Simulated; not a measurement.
Single-point calculation, with input and output: CH$_{5}$BrSSi

The run: single-point calculation of CH$_{5}$BrSSi. Method and program: RKS PBE0-D4/def2-TZVPP.

The geometry is the reactant side of a reaction. The reaction was set up to form Br2–H4 and to break Si1–Br2 and S3–H4 (atoms counted from 1 in the order of the input); sticks are drawn by distance alone. The geometry comes from this level: PBE0-D4/def2-TZVP.

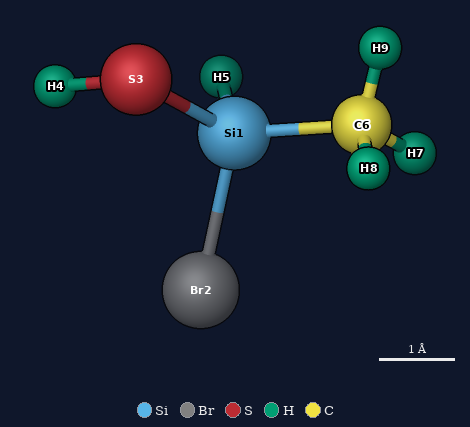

Figure 1. The structure as given in the input (ball-and-stick view, seen at a tilt; atoms are numbered from 1 in the order of the input).

## Summary

- outcome: converged
- total energy: −89865.2663 eV
- mean-field energy: −89865.0557 eV
- dispersion energy: −0.2106 eV
- SCF solution under orbital rotations: stable
- HOMO: −7.66 eV
- LUMO: −0.07 eV
- hardware: 8 threads of Arm Neoverse V1, 23 GiB of memory available, shared host
- wall time: 2.9 s (CPU time 17 s)
- peak memory: 0.71 GiB

## Input file
```yaml
crystal:
  periodic: [false, false, false]
  atoms:
    - {symbol: Si, position_ang: [-0.034770, 0.205185, -0.523238]}
    - {symbol: Br, position_ang: [1.564353, -0.526334, -1.896052]}
    - {symbol: S, position_ang: [-1.788605, -0.991116, -0.663842]}
    - {symbol: H, position_ang: [-2.040311, -0.656230, -1.940466]}
    - {symbol: H, position_ang: [-0.319457, 1.589797, -0.964801]}
    - {symbol: C, position_ang: [0.562143, 0.108345, 1.229139]}
    - {symbol: H, position_ang: [1.477147, 0.692484, 1.345788]}
    - {symbol: H, position_ang: [0.776020, -0.926216, 1.504740]}
    - {symbol: H, position_ang: [-0.196619, 0.504086, 1.908733]}
basis:
  gaussian: {orbitals: def2-TZVPP}
hamiltonian: {xc: pbe0, dispersion: d4}
output: {orbitals: {seedname: orbitals}}
```

Launched with:
```bash
dft run in.yaml --threads 8 --pin off --events-out ev --progress --plain --max-ram 19148MiB
```

## Log
```
Functional definition: PBE0
  name "PBE0"
  cite "Adamo & Barone, J. Chem. Phys. 110, 6158 (1999) doi:10.1063/1.478522"
  cite "Perdew, Burke & Ernzerhof, Phys. Rev. Lett. 77, 3865 (1996) doi:10.1103/PhysRevLett.77.3865"
  parent pbe
  parameter a = 0.25
  parameter kappa = 0.804
  parameter beta = 0.06672455060314922
  exchange = (1 - a)*pbe_x(kappa = kappa, mu = beta*pi^2/3) + a*exact_x
  correlation = pbe_c(beta = beta)
1494 factors; their error is unknown
mean field evaluation 1: about -89859.3914 eV, gradient 4.8e1 eV
mean field evaluation 2: about -89857.5825 eV, gradient 5.1e1 eV
mean field evaluation 4: about -89864.5895 eV, gradient 2.4e0 eV
mean field evaluation 8: about -89864.6018 eV, gradient 2.7e-2 eV
mean field evaluation 16: about -89865.0557 eV, gradient 6.9e-5 eV
mean field -89865.05566178 eV, -3302.4798828479 hartree, gradient 6.9e-5 eV, S^2 0.000000; 0 other end points of the search recorded, 0 dependent functions left out
reference -89865.05569135 eV, -3302.4798839348 hartree; 38, 38 occupied and 195, 195 virtual orbitals, 1494 factors
Total energy: -89865.26630443 eV, -3302.4876238226 hartree
```

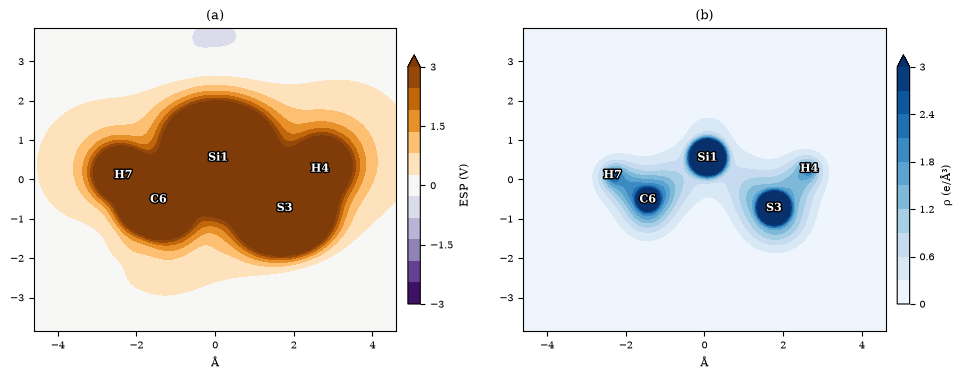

Figure 2. (a) molecular electrostatic potential; (b) total electron density on the plane of atoms Si1, C6 and H7. The section cuts through Si, S, H and C sites. C–Si (1.85 Å): ρ is about 1 e/Å³ halfway. Si–S (2.13 Å): ρ at the midpoint is about 0.85 e/Å³. C–H (1.09 Å): ρ is about 2 e/Å³ halfway. S–H (1.34 Å): ρ is about 1.5 e/Å³ halfway. The potential has no marked negative region in this plane.

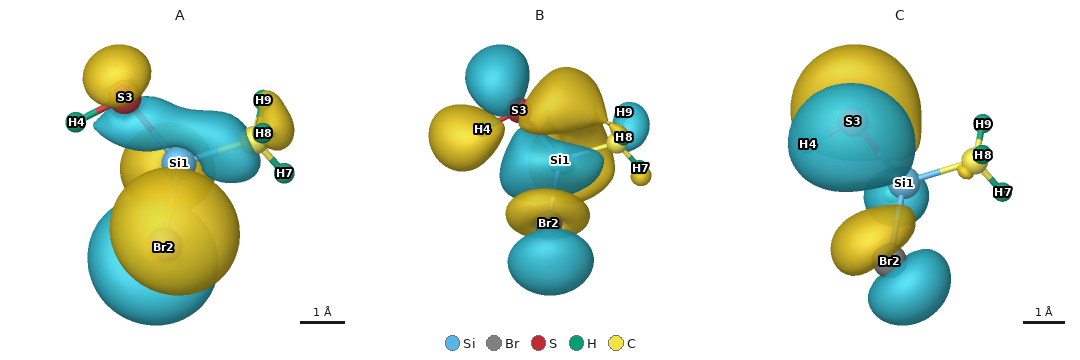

Figure 3. Three frontier orbitals at ±0.06 Å⁻³ᐟ² (yellow and cyan are the two phases). A is the HOMO−1 (−8.33 eV). C is the HOMO (−7.66 eV). B is the LUMO (−0.07 eV). Its weight (Hirshfeld) is mainly on S3 (30 %), Si1 (30 %), Br2 (20 %) and H4 (10 %). The HOMO–LUMO gap is 7.59 eV between the orbital energies.

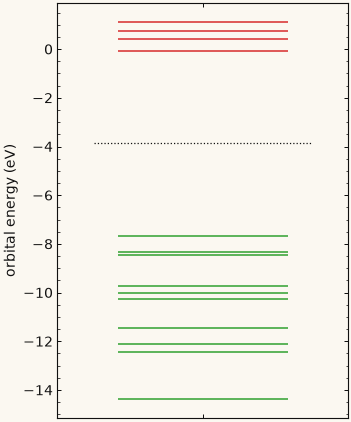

Figure 4. Orbital energies near the frontier; the dotted line parts filled from empty levels, and levels within 0.02 eV of each other stand side by side. Highest filled −7.66 eV, lowest empty −0.07 eV, 7.59 eV apart.
